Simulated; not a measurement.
**GaPt (P2_13): cell relaxations under several functionals, by script**

A script is to give cell relaxations under several functionals; the system is GaPt (P2_13).

Computed with an electronic-structure code, driven from Python. The levels of theory stand in the script.

**1. The system**

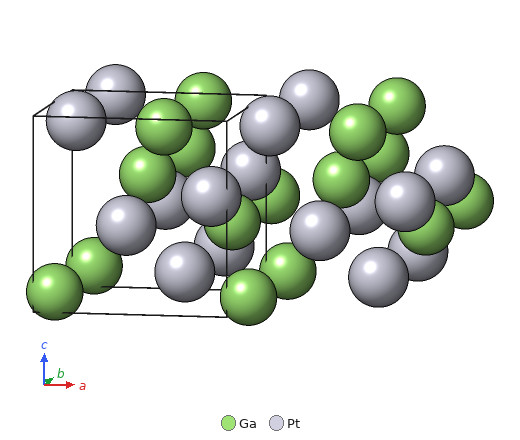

The structure that the script starts from, seen slightly off an axis (gallium green, platinum light grey). 2×2×1 cells are drawn. Atoms on cell faces are repeated.

Input file gapt.cif:

```cif
data_GaPt
_cell_length_a 4.921866
_cell_length_b 4.921866
_cell_length_c 4.921866
_cell_angle_alpha 90.00000
_cell_angle_beta 90.00000
_cell_angle_gamma 90.00000
_symmetry_space_group_name_H-M 'P 1'
_symmetry_Int_Tables_number 1
loop_
_symmetry_equiv_pos_as_xyz
'x, y, z'
loop_
_atom_site_label
_atom_site_type_symbol
_atom_site_fract_x
_atom_site_fract_y
_atom_site_fract_z
Ga1 Ga    0.092978    0.092978    0.092978
Ga2 Ga    0.407022    0.907022    0.592978
Ga3 Ga    0.907022    0.592978    0.407022
Ga4 Ga    0.592978    0.407022    0.907022
Pt5 Pt    0.399434    0.399434    0.399434
Pt6 Pt    0.100566    0.600566    0.899434
Pt7 Pt    0.600566    0.899434    0.100566
Pt8 Pt    0.899434    0.100566    0.600566
```

**2. The script**

File lattice_gapt.py:

```python
# -*- coding: utf-8 -*-
import dft as az
from ase.io import read
import numpy as np

def edges_and_angles(cell):
    cell = np.asarray(cell)
    a, b, c = np.linalg.norm(cell, axis=1)
    cosines = cell[1] @ cell[2] / (b * c), cell[0] @ cell[2] / (a * c), cell[0] @ cell[1] / (a * b)
    return (a, b, c, *np.degrees(np.arccos(cosines)))


def main():
    atoms = read("gapt.cif")
    gapt = az.Crystal.from_ase(atoms)

    base = (
        gapt.calculation()
        .kpoints(6, 6, 6)
        .occupations("gaussian")
        .relax(cell=True, force_tolerance=0.05, max_steps=60)
    )

    levels = [("pbesol", "none"), ("pbesol", "d3bj"), ("blyp", "d3bj")]
    print("level            a       b       c    alpha   beta  gamma  V/atom  steps")
    for name, dispersion in levels:
        seen = []
        run = base.functional(name, dispersion=dispersion).session().plan()
        res = run.execute(on_event=lambda e: seen.append(e) if e["event"] == "relax_step" else None)
        cell = res.lattice.cell_ang
        label = name if dispersion == "none" else f"{name}+{dispersion}"
        print("{:13s} {:7.4f} {:7.4f} {:7.4f} {:6.2f} {:6.2f} {:6.2f}".format(label, *edges_and_angles(cell)), f"{abs(np.linalg.det(cell)) / len(res.lattice.sites):7.3f} {len(seen):5d}")


if __name__ == "__main__":
    main()
```

**3. The calls as engine input**

The engine receives this input (first run):

```yaml
crystal:
  lattice:
    - [4.921866, 0.0, 0.0]
    - [0.0, 4.921866, 0.0]
    - [0.0, 0.0, 4.921866]
  atoms:
    - { symbol: Ga, position: [0.092978, 0.092978, 0.092978] }
    - { symbol: Ga, position: [0.407022, 0.907022, 0.592978] }
    - { symbol: Ga, position: [0.907022, 0.592978, 0.407022] }
    - { symbol: Ga, position: [0.592978, 0.407022, 0.907022] }
    - { symbol: Pt, position: [0.399434, 0.399434, 0.399434] }
    - { symbol: Pt, position: [0.100566, 0.600566, 0.899434] }
    - { symbol: Pt, position: [0.600566, 0.899434, 0.100566] }
    - { symbol: Pt, position: [0.899434, 0.100566, 0.600566] }
kpoints:
  mp_grid:
    grid: [6, 6, 6]
hamiltonian:
  xc: pbesol
  dispersion: none
scf:
  occupations:
    method: gaussian
relax:
  f_tol: 0.05
  max_steps: 60
  cell: {}
```

**4. Running it**

Run with:

```
> python lattice_gapt.py
```

Log:

```text
level            a       b       c    alpha   beta  gamma  V/atom  steps
DeckWarning: basis.ecutwfc = 420 eV, auto-derived from the records' recommended cutoffs: set by Ga (normal level)
pbesol         4.9025  4.9025  4.9025  90.00  90.00  90.00  14.729     4
pbesol+d3bj    4.8529  4.8529  4.8529  90.00  90.00  90.00  14.286     5
blyp+d3bj      4.9289  4.9289  4.9289  90.00  90.00  90.00  14.968     6
```

(Warnings from the package without file and line.)

Wall time 3.8 min (1 thread of Arm Neoverse V2, shared host); peak memory 0.62 GiB.

**5. Inputs of later runs**

The engine's inputs for the other runs:

Run 2, against run 1:

```diff
@@ -20 +20 @@
-  dispersion: none
+  dispersion: d3bj
```

Run 3, against run 1:

```diff
@@ -19,2 +19,2 @@
-  xc: pbesol
-  dispersion: none
+  xc: blyp
+  dispersion: d3bj
```

**6. What each run gave**

The 3 runs, in the order started:

| run | functional | dispersion | energy (eV/atom) | final volume (Å³/atom) | pressure (GPa) | SCF cycles in all | CPU time (s) |
| --- | --- | --- | --- | --- | --- | --- | --- |
| 1 | pbesol | none | -8064.1761 | 14.73 | -0.02 | 24 | 59 |
| 2 | pbesol | d3bj | -8064.7428 | 14.29 | -0.03 | 31 | 76 |
| 3 | blyp | d3bj | -8172.7328 | 14.97 | 0.00 | 40 | 91 |

Energies are free energies F = E - TS of the smeared occupations. Totals hang on functional and potentials, so only runs at one level compare.

**7. How the relaxation of run 1 went**

The steps of the relaxation:

```csv
step,E - E(step 1) (eV/cell),largest force component (eV/Å),pressure (GPa),volume (Å³)
1,0.0000,0.0309,-2.29,119.23
2,-0.0061,0.0086,1.81,116.76
3,-0.0115,0.0149,-0.02,117.83
4,-0.0109,0.0149,-0.02,117.83
```

Step 1 is the start. Step 4 repeats the geometry before it on a plane-wave basis chosen anew for that cell, so its energy need not be comparable with the rows above.

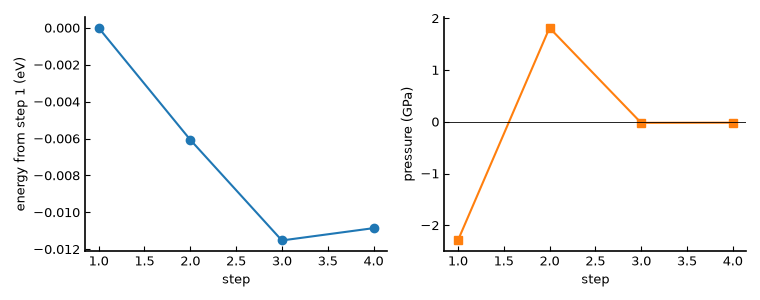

Energy and pressure along the relaxation.

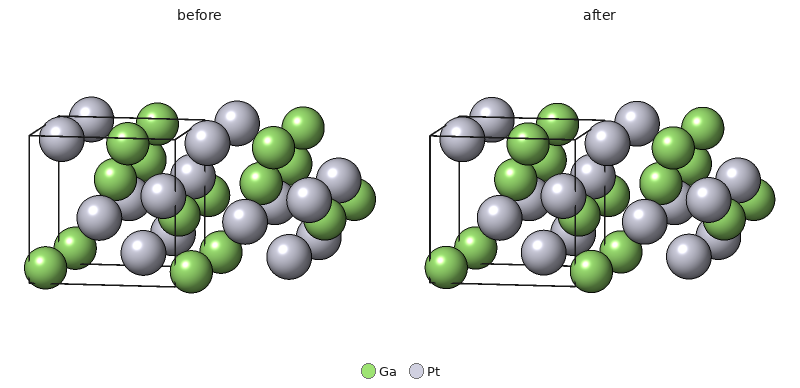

Before and after, at one scale. The change is too small to see at this scale.

|  | before | after | change |
| --- | --- | --- | --- |
| a (Å) | 4.922 | 4.903 | -0.4 % |
| b (Å) | 4.922 | 4.903 | -0.4 % |
| c (Å) | 4.922 | 4.903 | -0.4 % |
| volume (Å³/atom) | 14.90 | 14.73 | -1.2 % |
| shortest distance (Å) | 2.604 | 2.595 | -0.4 % |
| space group (0.01 Å) | P2_13 | P2_13 | same |

The run keeps the 12 symmetry operations of the start, so it could not have lowered the symmetry.

**8. How the relaxation of run 3 went**

Relaxation path:

```csv
step,energy from step 1 (eV/cell),largest force component (eV/Å),pressure (GPa),volume (Å³)
1,0.0000,0.0448,0.89,119.23
2,-0.0024,0.0299,-0.53,120.14
3,-0.0037,0.0249,-0.21,119.91
4,-0.0051,0.0048,0.13,119.65
5,-0.0052,0.0001,0.00,119.74
6,-0.0054,0.0001,0.00,119.74
```

Step 1 is the start. Step 6 repeats the geometry before it on a plane-wave basis chosen anew for that cell, so its energy need not be comparable with the rows above.

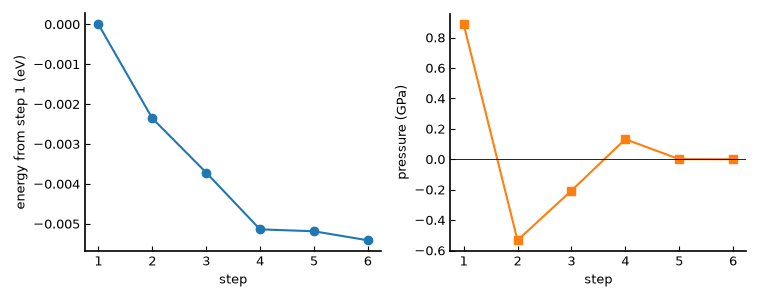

Energy and pressure along the relaxation.

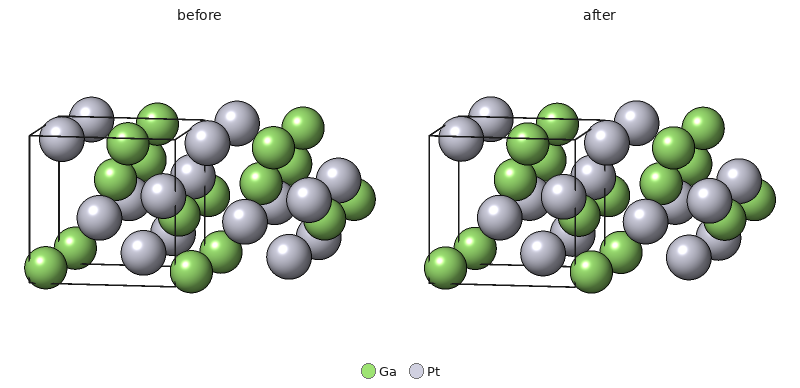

Before and after, at one scale. The change is too small to see at this scale.

|  | before | after | change |
| --- | --- | --- | --- |
| a (Å) | 4.922 | 4.929 | +0.1 % |
| b (Å) | 4.922 | 4.929 | +0.1 % |
| c (Å) | 4.922 | 4.929 | +0.1 % |
| volume (Å³/atom) | 14.90 | 14.97 | +0.4 % |
| shortest distance (Å) | 2.604 | 2.618 | +0.5 % |
| space group (0.01 Å) | P2_13 | P2_13 | same |

The run keeps the 12 symmetry operations of the start, so it could not have lowered the symmetry.

**9. Outcome**

```
      quantity                                             value
 runs compared                                                 3
relaxed volume  14.29 (pbesol d3bj) to 14.97 Å³/atom (blyp d3bj)
```

From smallest to largest: PBEsol+D3BJ (14.29 Å³ an atom, -4.1 % against the start), PBEsol (14.73 Å³ an atom, -1.2 % against the start) and BLYP+D3BJ (14.97 Å³ an atom, +0.4 % against the start). The spread is 4.8 % in volume. In run 1, the volume shrank by 1.2 % over 2 moves, and the space group stayed P2_13. In run 3, over 4 moves the cell grew by 0.4 % in volume, and the space group stayed P2_13. The run is spin-unpolarised. BLYP and dispersion corrections can be several per cent off in the lattices and pressures of metals. Spin-orbit coupling, which matters for elements this heavy, is left out. This cell is a computed structure, which may not be the phase found in nature.
